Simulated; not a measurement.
# The (111) face of bcc Ba (12-atom slab): surface electronic structure, part 3 of 3

Aim: the bands that angle-resolved photoemission would see on the (111) face of bcc Ba (12-atom slab), and the vacuum level.

DFT, PBEsol, plane-wave PAW, default files, scalar-relativistic.

So far, work function, upper face (eV): step 3 (relaxing the atoms) 2.40; step 4 (layer-resolved bands, DOS and potential) 2.40.

**6. A slab without images along the normal**

This step: DFT, PBEsol, plane-wave PAW, default files, scalar-relativistic.

Cutting the Coulomb interaction along the normal removes the images by another route.

The input, input.yaml:

```yaml
crystal:
  lattice:
    - [7.0894525882, 0.0, 0.0]
    - [3.5447262941, 6.1396460403, 0.0]
    - [0.0, 0.0, 29.918412947]
  atoms:
    - { symbol: Ba, position: [0.0, 0.0, 0.7598421942] }
    - { symbol: Ba, position: [0.3333333333, 0.3333333333, 0.7065245573] }
    - { symbol: Ba, position: [0.6666666667, 0.6666666667, 0.6714164213] }
    - { symbol: Ba, position: [0.0, 0.0, 0.6205518994] }
    - { symbol: Ba, position: [0.3333333333, 0.3333333333, 0.572553737] }
    - { symbol: Ba, position: [0.6666666667, 0.6666666667, 0.524184579] }
    - { symbol: Ba, position: [0.0, 0.0, 0.475815421] }
    - { symbol: Ba, position: [0.3333333333, 0.3333333333, 0.427446263] }
    - { symbol: Ba, position: [0.6666666667, 0.6666666667, 0.3794481006] }
    - { symbol: Ba, position: [0.0, 0.0, 0.3285835787] }
    - { symbol: Ba, position: [0.3333333333, 0.3333333333, 0.2934754427] }
    - { symbol: Ba, position: [0.6666666667, 0.6666666667, 0.2401578058] }
  periodic: [true, true, false]
kpoints:
  mp_grid: { grid: [6, 6, 1] }
scf:
  occupations: { method: fermi_dirac, width: 0.05 }
  n_extra_bands: 41
hamiltonian:
  xc: pbesol
  pseudopotentials: { kind: paw }
output:
  forces: true
  write_potential: true
  volumetric_format: []
  dos:
    projected: true
    de: 0.05
    e_range: [-30, 12]
    method: { smearing: { sigma: 0.15, scheme: gaussian } }
```

The run is started by

```
$ dft run input.yaml --threads 4 --pin off --max-ram 14336MiB --backend cpu --events-out ev --progress --plain --runs-dir out
```

Numbers of over 12 decimals in the logs are rounded to 6 here.

The log of the run:

```text
Warning: crystal.periodic: the lattice vector that does not repeat stood 0.000° off the slab's normal, 29.918 Å along it as the deck builds it. The run solves the slab on a vector along the normal, 54.896 Å long, with every atom where it was (on the deck's vector they left 14.37 Å outside them, and the widest stretch free of ions among them is 1.60 Å). A fractional position that the run reports is one of the run's ce [...]
crystal.periodic: the lattice vector that does not repeat stood 0.000° off the slab's normal, 29.918 Å along it as the deck builds it. The run solves the slab on a vector along the normal, 54.896 Å long, with every atom where it was (on the deck's vector they left 14.37 Å outside them, and the widest stretch free of ions among them is 1.60 Å). A fractional position that the run reports is one of the run's cell, which [...]
[...]
Crystal: 12 atoms, lattice volume = 2389.455 Å³
Basis set: ecut = 420 eV, 46761 PW (Γ), exchange–correlation on 96×96×750 points (8 copies of the dense FFT grid, shifted against one another)
Bands: 101, of which v1, the nominal top of the filled ones, is band 60 counted from 1 (59 counted from 0)
Symmetry: 12 space group operations
[...]
k-points: 7 of 36
[...]
SCF iter   1: F=—  HF=-70348.895810 eV  |F-HF|=—  |Δ(HF+E_count)|=         —  Δρ=1.05e-3  dr2=3.88e-1  ethr=1.77e-3  ⟨swp⟩=17.0  Hψ=6734  notcnv=0  defer=61
[...]
SCF iter   8: F=-70348.892386 eV  HF=-70348.892386 eV  |F-HF|=1.33e-8  |Δ(HF+E_count)|=   8.75e-8  Δρ=4.66e-7  dr2=2.00e-8  ethr=8.33e-11  ⟨swp⟩=14.3  Hψ=4785  notcnv=0
SCF 1 converged in 8 iterations: F = -70348.892386 eV  dr2 = 2.00e-8
[...]
WARN: The input density's exchange-correlation potential varies sharply where the density is thin. Do not read a vacuum level from v_tot or v_xc, or from such a field of the output density. On a cell that repeats whose density bears no net charge and no dipole along the vacuum's axis use v_es (v_loc + v_h of the components); under efield.dipole_correction with no amplitude use v_es + v_field, which holds any external [...]
SCF converged after 8 iterations
Free energy (F): -70348.892386 eV
[...]
Internal energy: -70348.756490 eV  (E = F + TS)
E sigma→0 (E₀):  -70348.824438 eV
Entropy (-TS):   -0.135897 eV (-11.325 meV/atom)
Fermi energy:    -2.400791 eV
[...]
--- Forces (eV/Å), atoms counted from 1 ---
  atom   1  Ba     0.00000000     0.00000000    -0.00471223
  atom   2  Ba     0.00000000    -0.00000000     0.00272741
  atom   3  Ba    -0.00000000     0.00000000    -0.00122238
  atom   4  Ba     0.00000000     0.00000000     0.00686820
  atom   5  Ba     0.00000000    -0.00000000    -0.22297639
  atom   6  Ba     0.00000000    -0.00000000     0.00301916
  atom   7  Ba     0.00000000     0.00000000    -0.00301916
  atom   8  Ba    -0.00000000     0.00000000     0.22297639
  atom   9  Ba     0.00000000    -0.00000000    -0.00686820
  atom  10  Ba    -0.00000000    -0.00000000     0.00122238
  atom  11  Ba     0.00000000     0.00000000    -0.00272741
  atom  12  Ba     0.00000000    -0.00000000     0.00471223
  max |Σ_I F_I| component: 3.47e-18 eV/Å
--- Band table (eV; the first three rows and the last of 7) ---
  k-point 0: bands = [... 56 lower, -2.6493, -2.3044, -2.3044, -2.2997, -2.1523, -2.1480, -2.0577, -2.0577, ... 37 higher]
  k-point 1: bands = [... 56 lower, -2.6162, -2.5582, -2.5255, -2.4459, -2.3506, -2.2313, -2.1519, -2.0722, ... 37 higher]
  k-point 2: bands = [... 56 lower, -2.7926, -2.6500, -2.5762, -2.5084, -2.3239, -2.3060, -2.2360, -2.0479, ... 37 higher]
  k-point 6: bands = [... 56 lower, -2.9287, -2.8360, -2.8360, -2.8250, -2.2446, -2.2446, -1.9668, -1.9296, ... 37 higher]
  the weakly bound empty levels are not read free of the cell's end (no_gap_told)
```

Wall time 50 s (4 threads of Arm Neoverse V2, shared host); peak memory 5.5 GiB; 3.3 min of CPU time.

This step gave:

* Fermi energy: -2.401 eV

Simulated valence spectra by photon energy, shown to 13 eV, since a deeper line would dwarf them at some energies; the 100 % can be that line's tail at the edge; this run's widths, added to any smearing of the DOS itself: Gaussian 0.1 eV, Lorentzian 0.05 eV plus 0.05 an eV of depth. Intensity against binding energy, zero at the Fermi level; values in % of the maximum within 13 eV:

```tsv
binding energy (eV)	21.2 eV	100 eV	1486.7 eV	2150 eV	9251.7 eV
0	53.2	32.8	38.8	30.9	14.7
2	0.744	8.76	5.12	5.07	6.88
4	0.0597	2.32	1.55	1.51	1.54
6	0.0238	3.30	2.24	2.19	2.21
8	0.0128	5.45	3.79	3.72	3.70
10	0.00795	11.1	8.10	7.98	7.87
12	-	35.9	30.0	29.7	29.4
```

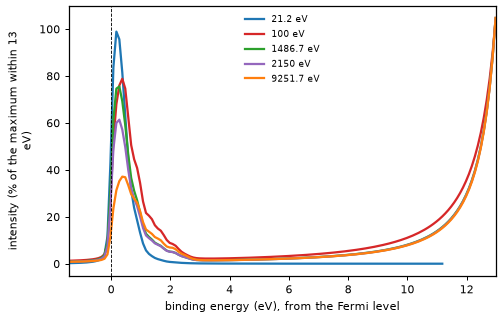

Intensity against binding energy.

From the Fermi level. The planar mean, electrostatic potential by z:

```tsv
z (Å)	planar mean, electrostatic potential (eV)
0	2.40
5	2.15
10	-3.19
15	-2.83
20	-3.35
25	2.18
30	2.40
35	2.40
40	2.40
45	2.40
50	2.40
```

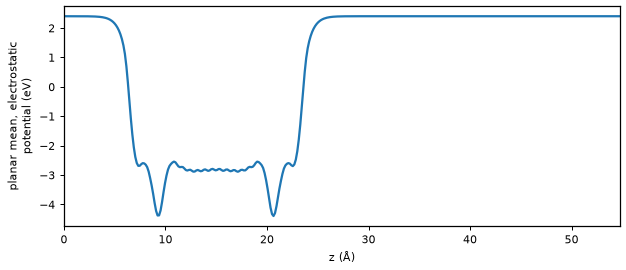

Planar mean, electrostatic potential, plotted against z.

Spectra as before, but with a recipe of its own (widths, and in some runs the light), which changes peak heights and what is resolved: Gaussian 0.1 eV, Lorentzian 0.05 eV plus 0.05 times the binding energy, unpolarised light, analyser at 45°, emission 75° from the normal, Fermi edge at 300 K; some photon energies differ too.

Side by side:

```tsv
quantity	this run	base run	difference
work function, upper face (eV)	2.4006	2.4008	-2.0e-4
work function, lower face (eV)	2.4006	2.4008	-2.0e-4
DOS at the Fermi level (states/eV/cell)	17.477	17.478	-9.0e-4
```

The work function move by 0.00 eV at most against the base run, so this change doesn't matter for them.

**7. Spin texture**

This step: DFT, PBEsol, plane-wave PAW, default files, with spin-orbit coupling.

Spinor states on a small grid round the zone centre. With an inversion centre and no moments every level is a pair of opposite spins, so no net spin is expected.

input.yaml: that of step 6 with these lines changed.

```diff
@@ -18,11 +18,22 @@
     - { symbol: Ba, position: [0.6666666667, 0.6666666667, 0.2401578058] }
-  periodic: [true, true, false]
 kpoints:
   mp_grid: { grid: [6, 6, 1] }
+  band_path:
+    path:
+      - [-0.4513286, -0.6165263, 0.0]
+      - [-0.3384964, -0.5601102, 0.0]
+      - [-0.2256643, -0.5036941, 0.0]
+      - [-0.1128321, -0.4472781, 0.0]
+      - [0.0, -0.390862, 0.0]
+      - [0.1128321, -0.3344459, 0.0]
+      # [... 73 more points ...]
+      - [0.3384964, 0.5601102, 0.0]
+      - [0.4513286, 0.6165263, 0.0]
+    npoints: 1
 scf:
   occupations: { method: fermi_dirac, width: 0.05 }
-  n_extra_bands: 41
+  n_extra_bands: 82
 hamiltonian:
   xc: pbesol
-  pseudopotentials: { kind: paw }
+  pseudopotentials: { kind: paw_fr }
 output:
@@ -31,6 +42,5 @@
   volumetric_format: []
-  dos:
-    projected: true
-    de: 0.05
-    e_range: [-30, 12]
-    method: { smearing: { sigma: 0.15, scheme: gaussian } }
+  fatbands: true
+magnetization:
+  noncollinear: true
+  spin_orbit: true
```

The log of the run:

```text
scf.n_extra_bands = 82 over 120 filled bands (N_el = 120.0): the run solves 202 bands
Engine: dft, aarch64-unknown-linux-gnu
Pseudopotentials: kind: paw_fr
Pseudopotential: Ba, paw_fr, valence charge 10, recommended cutoff 420 eV (normal), Ba.paw#standard-fr
Functional definition: PBEsol
  exchange = pbesol_x
  correlation = pbesol_c
non-collinear run that drives no moment, with spin-orbit: no starting moment large enough to seed its density (crystal.atoms[].spin), no starting occupations that ask for one, no magnetisation constraint and no magnetic field, so the semilocal B_xc is pinned to zero
Crystal: 12 atoms, lattice volume = 1302.251 Å³
Basis set: ecut = 420 eV, 25473 PW (Γ), exchange–correlation on 96×96×400 points (8 copies of the dense FFT grid, shifted against one another)
Bands: 202, of which v1, the nominal top of the filled ones, is band 120 counted from 1 (119 counted from 0)
Symmetry: 12 space group operations + 12 with time reversal
Magnetic group: BNS 164.86 (UNI 1316), of the structure as read, at distance tolerance 1.1e-4 Å
k-points: 7 of 36
Projection manifold: j_resolved (fully-relativistic pseudo-atomic orbitals)
Non-local potential: Ba, projectors of the file, l = 0: 3, l = 1: 4, l = 2: 4, l = 3: 4
PAW form: soft (Blöchl's): semilocal exchange-correlation on the pseudo side does not see the compensation charge
PAW frozen core: Ba, regenerated for the run's functional, and the local potential with it (the file was generated under x = pbe(κ = 0.804, μ = 0.219515), c = pbe(β = 0.066725))
PAW one-centre angular grid: Ba, 194 points (default); XC on 64 Gauss nodes
Initial density: superposition of atomic densities (neutral atoms: chi_scale 0, normalization atom)
Initial wavefunctions: pseudopotential atomic-orbital guess
Functional: x = pbesol(κ = 0.804, μ = 0.123457), c = pbesol(β = 0.046)
SCF iter   1: F=—  HF=-70407.698693 eV  |F-HF|=—  |Δ(HF+E_count)|=         —  Δρ=7.69e-3  dr2=3.23e1  dr2_m=0.00e0 (ungated)  ethr=3.10e-3  |M|=0.00e0 ∫|m|=0.00e0 μB  |m|>n=0.0e0 m-floor=0.0e0 τ_xc=0.0e0  β_m=1.00  ⟨swp⟩=11.0  Hψ=4888  notcnv=0  defer=248
preconditioner: auto → LDOS  [metal: Δε(μ)=0.004 eV  Ē_g=2.457 eV  σ=0.050 eV  W_gap=0.02  n_scr=136 (ndim 8)  ℏωp=5.0 eV  f_vac=0.342  D(μ)=12.45/eV (n_scr^D=54)  β→1.0]
spin=Noncollinear: LDOS preconditioning applied to the charge; magnetization (m_x, m_y, m_z) channels mix plain (no charge-response kernel on spin).
SCF iter   2: F=—  HF=-70408.150889 eV  |F-HF|=—  |Δ(HF+E_count)|=   4.52e-1  Δρ=1.20e-2  dr2=1.45e2  dr2_m=0.00e0 (ungated)  ethr=3.10e-3  |M|=0.00e0 ∫|m|=0.00e0 μB  |m|>n=0.0e0 m-floor=0.0e0 τ_xc=0.0e0  β_m=0.56  ⟨swp⟩=9.4  Hψ=2218  notcnv=0  defer=226  recentre
SCF iter   3: F=—  HF=-70405.665003 eV  |F-HF|=—  |Δ(HF+E_count)|=    2.49e0  Δρ=3.94e-3  dr2=1.13e1  dr2_m=0.00e0 (ungated)  ethr=3.10e-3  |M|=0.00e0 ∫|m|=0.00e0 μB  |m|>n=0.0e0 m-floor=0.0e0 τ_xc=0.0e0  β_m=0.84  ⟨swp⟩=6.3  Hψ=2039  notcnv=0  defer=204
SCF iter   4: F=—  HF=-70404.888919 eV  |F-HF|=—  |Δ(HF+E_count)|=   7.76e-1  Δρ=7.84e-4  dr2=3.86e-2  dr2_m=0.00e0 (ungated)  ethr=3.10e-3  |M|=0.00e0 ∫|m|=0.00e0 μB  |m|>n=0.0e0 m-floor=0.0e0 τ_xc=0.0e0  β_m=0.92  ⟨swp⟩=5.0  Hψ=1412  notcnv=0  defer=210
SCF iter   5: F=—  HF=-70404.892354 eV  |F-HF|=—  |Δ(HF+E_count)|=   3.43e-3  Δρ=5.03e-4  dr2=8.39e-2  dr2_m=0.00e0 (ungated)  ethr=3.22e-5  |M|=0.00e0 ∫|m|=0.00e0 μB  |m|>n=0.0e0 m-floor=0.0e0 τ_xc=0.0e0  β_m=0.92  ⟨swp⟩=3.6  Hψ=1360  notcnv=0  defer=214
SCF iter   6: F=—  HF=-70404.888320 eV  |F-HF|=—  |Δ(HF+E_count)|=   4.03e-3  Δρ=1.44e-4  dr2=1.11e-3  dr2_m=0.00e0 (ungated)  ethr=3.22e-5  |M|=0.00e0 ∫|m|=0.00e0 μB  |m|>n=0.0e0 m-floor=0.0e0 τ_xc=0.0e0  β_m=0.87  ⟨swp⟩=1.9  Hψ=869  notcnv=0  defer=214
SCF iter   7: F=—  HF=-70404.888243 eV  |F-HF|=—  |Δ(HF+E_count)|=   7.76e-5  Δρ=3.67e-5  dr2=7.06e-5  dr2_m=0.00e0 (ungated)  ethr=9.24e-7  |M|=0.00e0 ∫|m|=0.00e0 μB  |m|>n=0.0e0 m-floor=0.0e0 τ_xc=0.0e0  β_m=0.90  ⟨swp⟩=3.1  Hψ=1031  notcnv=0  defer=212
SCF iter   8: F=—  HF=-70404.888269 eV  |F-HF|=—  |Δ(HF+E_count)|=   2.64e-5  Δρ=1.34e-5  dr2=1.41e-5  dr2_m=0.00e0 (ungated)  ethr=5.88e-8  |M|=0.00e0 ∫|m|=0.00e0 μB  |m|>n=0.0e0 m-floor=0.0e0 τ_xc=0.0e0  β_m=0.91  ⟨swp⟩=2.9  Hψ=868  notcnv=0  defer=206
SCF iter   9: F=—  HF=-70404.888267 eV  |F-HF|=—  |Δ(HF+E_count)|=   2.03e-6  Δρ=4.64e-6  dr2=9.79e-6  dr2_m=0.00e0 (ungated)  ethr=1.17e-8  |M|=0.00e0 ∫|m|=0.00e0 μB  |m|>n=0.0e0 m-floor=0.0e0 τ_xc=0.0e0  β_m=0.94  ⟨swp⟩=2.0  Hψ=692  notcnv=0  defer=206
SCF iter  10: F=—  HF=-70404.888267 eV  |F-HF|=—  |Δ(HF+E_count)|=   3.31e-7  Δρ=1.60e-6  dr2=5.92e-7  dr2_m=0.00e0 (ungated)  ethr=8.16e-9  |M|=0.00e0 ∫|m|=0.00e0 μB  |m|>n=0.0e0 m-floor=0.0e0 τ_xc=0.0e0  β_m=0.90  ⟨swp⟩=1.4  Hψ=618  notcnv=0  defer=206
SCF iter  11: F=-70404.888267 eV  HF=-70404.888267 eV  |F-HF|=1.62e-8  |Δ(HF+E_count)|=   7.28e-9  Δρ=3.90e-7  dr2=2.20e-8  dr2_m=0.00e0 (ungated)  ethr=8.33e-11  |M|=0.00e0 ∫|m|=0.00e0 μB  |m|>n=0.0e0 m-floor=0.0e0 τ_xc=0.0e0  ⟨swp⟩=29.7  Hψ=7013  notcnv=0
SCF 1 converged in 11 iterations: F = -70404.888267 eV  dr2 = 2.20e-8
[...]
NSCF: frozen V_eff on 81 k-points
```

Elapsed: 36 min, on 4 threads; peak memory 13 GiB.

The run was cut off at the time limit after its SCF cycle had converged; no result of it is taken.

**8. What came out**

```json
{
 "work function": "2.40 eV"
}
```

In words: The Fermi level of the (111) face of bcc Ba (12-atom slab) lies 2.40 eV below the vacuum. Only the strongest levels a point were stored, too few to count surface states. At 21.2 eV the valence spectrum has its highest listed peak within 10.8 eV at 0.2 eV (Ba 5d*). At 1486.7 eV the valence spectrum has its highest listed peak within 13 eV at 0.3 eV (Ba 5d*), and the deeper Ba 5p line at 13.9 eV is higher still (without the spin–orbit splitting that a measurement shows). The shell named is the one with most of the intensity, cross sections included, not always the one with most states there. In the main run, from 1486.7 eV towards hard X-rays the Ba 5s share grows by 14 points, as its cross section falls more slowly with photon energy than those of the shells it gains on. With Coulomb interaction cut along the normal, the work function stays within 0.02 eV. Spin–orbit coupling is left out, which matters for the heavy atoms here.

[Logs are printed without paths, hosts, clocks, repeated set-up lines and the standing remarks that a program may print on its own settings, such as how far it seeks lower states.]

[Hosts, paths, dates, database ids (printed as entryN), source tags and the programs' standing remarks are cut or masked in the printed files.]

[Maps of the electrostatic potential energy from the program leave out the sawtooth potential of an applied field or a dipole correction, so their vacuum need not be flat; work functions include it.]
